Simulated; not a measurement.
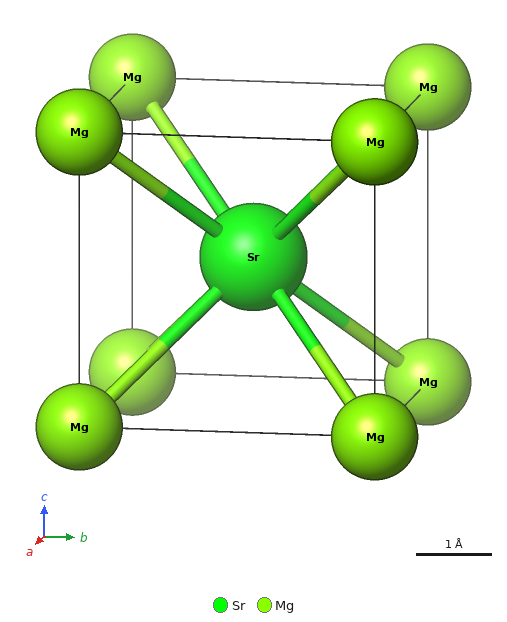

Figure 1. The structure (ball-and-stick view of the cell of the calculation, seen slightly off an axis). An atom can appear more than once, as a periodic image. Near neighbours in the periodic cell (some may lie outside the picture): Sr has 8 Mg at 3.49 Å; Mg has 8 Sr at 3.49 Å.

**Single-point calculation, with input and output: SrMg**

SrMg (2 atoms in the cell), computed with DFT r2SCAN, scalar-relativistic, plane waves, PAW, no spin polarisation.

The structure derives from an entry of the Crystallography Open Database. It belongs to a series of runs on one base structure; here: volume × 0.88.

The input
```yaml
crystal:
  lattice:
    - [4.0249103606, 0.0, 0.0]
    - [0.0, 4.0249103606, 0.0]
    - [0.0, 0.0, 4.0249103606]
  atoms:
    - { symbol: Sr, position: [0.5, 0.5, 0.5] }
    - { symbol: Mg, position: [0.0, 0.0, 0.0] }
basis:
  ecutwfc: 500
kpoints:
  mp_grid: { grid: [10, 10, 10] }
hamiltonian:
  xc: r2scan
scf:
  occupations: { method: gaussian, width: 0.1 }
output:
  forces: true
  stress: true
  eigenvalues: true
  write_density: true
  write_potential: true
  elf: true
  volumetric_format: npy
```

Command:
```bash
dft run input.yaml --threads 1 --pin off --max-ram 2560MiB --backend cpu --events-out ev --progress --plain --runs-dir out
```

What the program printed
```
Engine: dft, aarch64-unknown-linux-gnu
Pseudopotentials: kind: paw
Pseudopotential: Sr, paw, valence charge 10, recommended cutoff 500 eV (meta_gga), Sr.paw
Pseudopotential: Mg, paw, valence charge 10, recommended cutoff 500 eV (meta_gga), Mg.paw
Functional definition: r2SCAN
  parameter k0 = 0.174
  parameter k1 = 0.065
  parameter a1 = 4.9479
  exchange = r2scan_x(k0 = k0, k1 = k1, a1 = a1)
  correlation = r2scan_c
Crystal: 2 atoms, lattice volume = 65.203 Å³
Basis set: ecut = 500 eV, 1647 PW (Γ), exchange–correlation on 120×120×120 points (64 copies of the dense FFT grid, shifted against one another)
Bands: 14, of which v1, the nominal top of the filled ones, is band 10 counted from 1 (9 counted from 0)
Symmetry: 48 space group operations
Space group: Pm-3m (ITA 221), of the structure as read, at distance tolerance 4.0e-5 Å
k-points: 56 of 1000
Non-local potential: Sr, projectors of the file, l = 0: 3, l = 1: 2, l = 2: 2
Non-local potential: Mg, projectors of the file, l = 0: 3, l = 1: 2, l = 2: 1
PAW form: soft (Blöchl's): semilocal exchange-correlation on the pseudo side does not see the compensation charge
PAW frozen core: Sr, regenerated for the run's functional (the file was generated under x = pbe(κ = 0.804, μ = 0.2195149727645171), c = pbe(β = 0.06672455060314922))
PAW frozen core: Mg, regenerated for the run's functional (the file was generated under x = pbe(κ = 0.804, μ = 0.2195149727645171), c = pbe(β = 0.06672455060314922))
PAW one-centre angular grid: Sr, 302 points (default); XC on 160 Gauss nodes
PAW one-centre angular grid: Mg, 302 points (default); XC on 224 Gauss nodes
Initial density: superposition of atomic densities (neutral atoms: chi_scale 0, normalization atom), corrected by the library's trained network
Initial wavefunctions: pseudopotential atomic-orbital guess
Functional: x = r2scan, c = r2scan; τ floored in thin density (d = 2e-4 eV/Å³)
SCF iter   1: F=—  HF=-5481.495852 eV  |F-HF|=—  |Δ(HF+E_count)|=         —  Δρ=4.91e-3  dr2=6.91e-3  dr2_τ=4.66e-3  ethr=1.77e-3  ⟨swp⟩=6.6  Hψ=5338  notcnv=0
preconditioner: auto → Kerker (q_TF=auto, 2.241 Å⁻¹)  [metal: Δε(μ)=0.072 eV  Ē_g=4.392 eV  σ=0.100 eV  W_gap=0.36  n_scr=18 (ndim 8)  ℏωp=9.2 eV  f_vac=0.000  D(μ)=1.49/eV (n_scr^D=6)]
SCF iter   2: F=—  HF=-5481.545724 eV  |F-HF|=—  |Δ(HF+E_count)|=   4.99e-2  Δρ=2.35e-3  dr2=2.79e-3  dr2_τ=1.44e-4  ethr=3.46e-5  ⟨swp⟩=2.0  Hψ=2009  notcnv=0  defer=7
SCF iter   3: F=—  HF=-5481.546396 eV  |F-HF|=—  |Δ(HF+E_count)|=   6.72e-4  Δρ=8.52e-4  dr2=6.60e-4  dr2_τ=2.54e-5  ethr=1.40e-5  ⟨swp⟩=2.0  Hψ=1283  notcnv=0  defer=7
SCF iter   4: F=—  HF=-5481.546569 eV  |F-HF|=—  |Δ(HF+E_count)|=   1.73e-4  Δρ=1.71e-4  dr2=2.47e-5  dr2_τ=1.24e-6  ethr=3.30e-6  ⟨swp⟩=2.1  Hψ=1012  notcnv=0  defer=7
SCF iter   5: F=—  HF=-5481.546578 eV  |F-HF|=—  |Δ(HF+E_count)|=   8.61e-6  Δρ=2.96e-5  dr2=9.94e-7  dr2_τ=9.76e-8  ethr=1.24e-7  ⟨swp⟩=2.7  Hψ=1271  notcnv=0  defer=7
SCF iter   6: F=—  HF=-5481.546578 eV  |F-HF|=—  |Δ(HF+E_count)|=   4.17e-7  Δρ=1.23e-5  dr2=2.47e-7  dr2_τ=1.66e-9  ethr=4.97e-9  ⟨swp⟩=2.1  Hψ=974  notcnv=0  defer=7
SCF iter   7: F=-5481.546578 eV  HF=-5481.546578 eV  |F-HF|=2.43e-9  |Δ(HF+E_count)|=   3.34e-9  Δρ=3.80e-6  dr2=1.95e-8  dr2_τ=1.97e-10  ethr=5.00e-10  ⟨swp⟩=12.0  Hψ=6152  notcnv=0
SCF 1 converged in 7 iterations: F = -5481.546578 eV  dr2 = 1.95e-8
  greatest PAW one-centre occupation: 1.000 electrons in one spin orbital (limit 2), on the Mg atom at site 1 (counted from 0), in its partial waves of l = 0
SCF converged after 7 iterations
Free energy (F): -5481.546578 eV
Harris-Foulkes:  -5481.546578 eV  (|F-HF|=2.43e-9)
Internal energy: -5481.538887 eV  (E = F + TS)
E sigma→0 (E₀):  -5481.542733 eV
Entropy (-TS):   -0.007691 eV (-3.845 meV/atom)
Fermi energy:    6.323843 eV
--- Per-component energies (eV) ---
  E_band       = -486.141907
  E_kinetic    = 319.351173
  E_local      = -2375.862574  (includes V_loc(G=0)·N_el)
  E_nonlocal   = 297.976264
  E_hartree    = 779.938417
  E_xc         = -188.814992
  E_vxc        = -214.269511  (∫ρ·V_xc dr)
  E_paw        = -3011.971362  (= ΣΔE_a)
  E_vpaw       = -84.988780  (= ΣTr[D̂ρ^β])
  E_aug_tail   = -0.000002  (compensation charges beyond the density's cutoff)
  E_vtau       = 11.777997  (kinetic-family band-sum trace: ∫τ·v_τ [+ j·A + Jᵃ·Aᵃ] dr)
  E_ewald      = -1301.983567
  E_core_change = -0.172245  (= ΣΔE_core)
  E_smearing   = -0.007691  (= −TS)
  E_closure    = -0.000000  (closes the sum)
  Σ components = -5481.546578   (vs F -5481.546578, Δ=0.00e0)
--- Forces (eV/Å), atoms counted from 1 ---
  atom   1  Sr     0.00000000    -0.00000000    -0.00000000
  atom   2  Mg    -0.00000000     0.00000000    -0.00000000
  max |Σ_I F_I| component: 2.36e-29 eV/Å
--- Stress (GPa, compression-positive) ---
        3.260668       0.000000       0.000000
        0.000000       3.260668       0.000000
        0.000000       0.000000       3.260668
  P = ⅓ Tr σ = 3.2607 GPa (32.607 kbar)
--- Band table (eV; the first three rows and the last of 56) ---
  k-point 0: bands = ["-72.4419", "-37.5409", "-37.5409", "-37.5409", "-30.6700", "-12.0093", "-12.0093", "-12.0093", "1.0471", "7.3101", "7.3101", "10.6545", "10.6545", "10.6545"]
  k-point 1: bands = ["-72.4419", "-37.5410", "-37.5409", "-37.5409", "-30.6688", "-12.0312", "-12.0073", "-12.0073", "1.1678", "7.1600", "7.3835", "10.3117", "10.3117", "10.5366"]
  k-point 2: bands = ["-72.4419", "-37.5412", "-37.5408", "-37.5408", "-30.6658", "-12.0878", "-12.0021", "-12.0021", "1.5204", "6.6187", "7.5951", "9.7731", "9.7731", "10.6131"]
  k-point 55: bands = ["-72.4418", "-37.5417", "-37.5417", "-37.5417", "-30.6354", "-12.1645", "-12.1645", "-12.1645", "5.6321", "5.6321", "5.6321", "7.5196", "10.0618", "10.0618"]
```

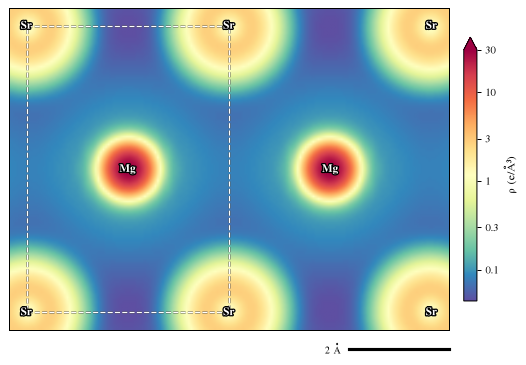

Figure 2. Valence pseudo-density on the (101̄) plane of the conventional cell. Atoms in the plane: Sr and Mg. Sr–Mg (3.49 Å): ρ at the midpoint is about 0.08 e/Å³. Away from the nuclei the density in this plane falls to 0.04 e/Å³ at its lowest. Core electrons are frozen (PAW), so the fields are smoothed inside the atomic spheres.

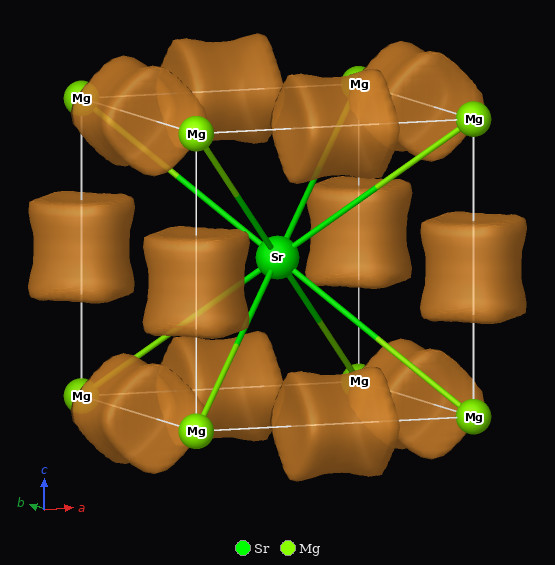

Figure 3. Isosurface of the ELF at 0.65 (orange), seen slightly off an axis. Only the valence region is drawn (cores and ρ < 0.01 e/Å³ removed). Sticks mark near contacts. The outline is the cell set on symmetry axes. Profiles from the grid: Sr–Mg (3.49 Å): the ELF is about 0.20 at the midpoint (no localised pair between them).

Key numbers

- outcome: converged
- space group (tolerance 0.01 Å): Pm-3m (221)
- electrons treated: 20
- free energy: −5481.5466 eV
- Fermi energy: 6.324 eV
- gap on the k-point mesh: none (metallic)
- pressure: 3.26 GPa
- largest force (length of the vector): under 0.001 eV/Å
- hardware: 1 thread of Arm Neoverse V1, 24 GiB of memory available, shared host
- wall time: 9.3 s
- peak memory: 0.45 GiB
